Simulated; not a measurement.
System: Mg2Ti, space group Fm-3m (No. 225), 3 atoms in the cell.

Space group Fm-3m (No. 225). a = 6.740 Å, b = 6.740 Å, c = 6.740 Å, α = 90.00°, β = 90.00°, γ = 90.00°
| atom | site | symmetry | x | y | z |
| --- | --- | --- | --- | --- | --- |
| Mg | 8c | -43m | 0.2500 | 0.2500 | 0.7500 |
| Ti | 4a | m-3m | 0.0000 | 0.0000 | 0.0000 |

Computed with an electronic-structure code: DFT PBE, scalar-relativistic, plane waves, PAW, no spin polarisation, 12×12×12 k mesh, 420 eV cutoff.

What does the calculation give for the electronic structure? The path is Γ–X–U|K–Γ–L–W–X.

A metal: 2 bands cross the Fermi level along this path. The last band that the electron count would fill rises to 0.42 eV above the Fermi level at X, leaving holes there, and the next band dips to 0.17 eV below it between Γ and X, holding electrons: an overlap of 0.59 eV. At W the nearest levels lie 1.37 eV below and 0.61 eV above the Fermi level.

The structure is an invented one, so it need not be a known or stable phase.

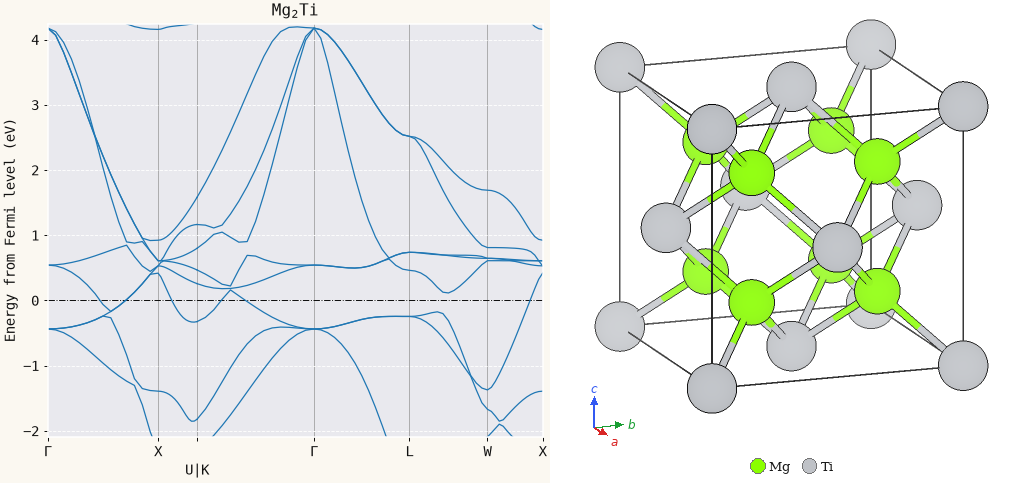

Band structure, beside the structure. Energies are counted from the Fermi level.

Run time: the PBE single point behind this (3 atoms in its input) took 32 s (wall time) on one thread of Arm Neoverse V2, with a peak memory of 0.4 GiB. The command was `dft run input.yaml --threads 1 --pin off --max-ram 2048MiB --backend cpu --events-out ev --progress --plain --runs-dir out`. The host was shared with other jobs. The program was a development build.
